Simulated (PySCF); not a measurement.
# SVWN5/STO-6G run of CS (carbon monosulfide)

What is the energy change on altering one bond length of CS (carbon monosulfide) at SVWN5/STO-6G? 

The results are computed with PySCF 2.14.0.

**What was measured.**

NIST CCCBDB quotes, for the gas: dipole moment 1.98 D.

The session ends by setting its results against them.

**1. Starting point**

CS has 2 atoms, charge 0, and is taken as a singlet. As SMILES, `[C-]#[S+]`. Geometry: the measured bond length.

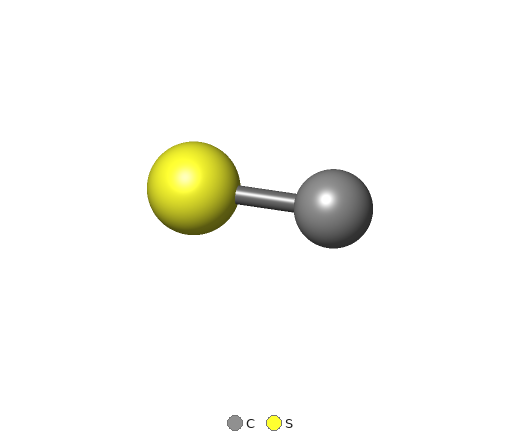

The structure, seen from a chosen angle (carbon grey, sulfur yellow).

**2. The energy at SVWN5/STO-6G**

input.py

```python
# carbon monosulfide
from pyscf import gto, dft

mol = gto.M(
    atom='C 0.000000 0.000000 0.000000; S 0.000000 0.000000 1.534941',
    max_memory=1860,
    charge=0,
    basis='sto-6g',
    spin=0,
    verbose=3,
)

mf = dft.RKS(mol, xc='svwn')
mf.grids.level = 5
mf.conv_tol = 1e-10
mf.kernel()
if not mf.converged:
    mf = mf.newton().run(mf.mo_coeff, mf.mo_occ)

e_tot = mf.e_tot
print('Final energy', e_tot)
```

Run with:

```bash
$ OMP_NUM_THREADS=1 python input.py
```

What it wrote:

```text
converged SCF energy = -432.923321040897
Final energy -432.9233210408966
```

Wall time 1.3 s (1 thread of Arm Neoverse V1, shared host); peak memory 0.13 GiB.

**3. The distorted shape, same level**

run.py

```python
from pyscf import gto, dft

molecule = gto.Mole()
molecule.atom = [
    ('C', (0.000000, 0.000000, -0.306959)),
    ('S', (0.000000, 0.000000, 1.534941)),
]
molecule.max_memory = 1860
molecule.verbose = 3
molecule.charge = 0
molecule.basis = 'sto-6g'
molecule.build()

ks = dft.RKS(molecule, xc='svwn')
ks.conv_tol = 1e-10
ks.grids.level = 5
ks.kernel()
if not ks.converged:
    ks = ks.newton().run(ks.mo_coeff, ks.mo_occ)

energy = ks.e_tot
print('E = %.10f Eh' % energy)
```

Run with:

```bash
$ OMP_NUM_THREADS=1 python run.py
```

What it wrote:

```text
converged SCF energy = -432.872521409334
E = -432.8725214093 Eh
```

Wall time 1.7 s (1 thread of Arm Neoverse V1, shared host); peak memory 0.13 GiB.

**4. Outcome**

At SVWN5/STO-6G:

| quantity | value |
| --- | --- |
| first shape: total energy | -432.92332 Eh |
| first shape: dipole moment | 1.66 D |
| first shape: HOMO energy | -3.45 eV |
| first shape: LUMO energy | 0.71 eV |
| first shape: HOMO–LUMO gap | 4.17 eV |
| distorted shape: total energy | -432.87252 Eh |
| distorted shape: dipole moment | 0.84 D |
| distorted shape: HOMO energy | -4.02 eV |
| distorted shape: LUMO energy | -0.30 eV |
| distorted shape: HOMO–LUMO gap | 3.72 eV |
| energy change with the C1–S2 bond stretched from 1.535 to 1.842 Å | 1.382 eV |

With the C1–S2 bond stretched from 1.535 to 1.842 Å the energy rises by 1.38 eV (32 kcal/mol). The first shape isn't relaxed at this level, so the change isn't measured from a minimum. Experiment gives 1.98 D for the dipole moment (NIST CCCBDB), so the computed value is 0.32 D (16 %) too low.
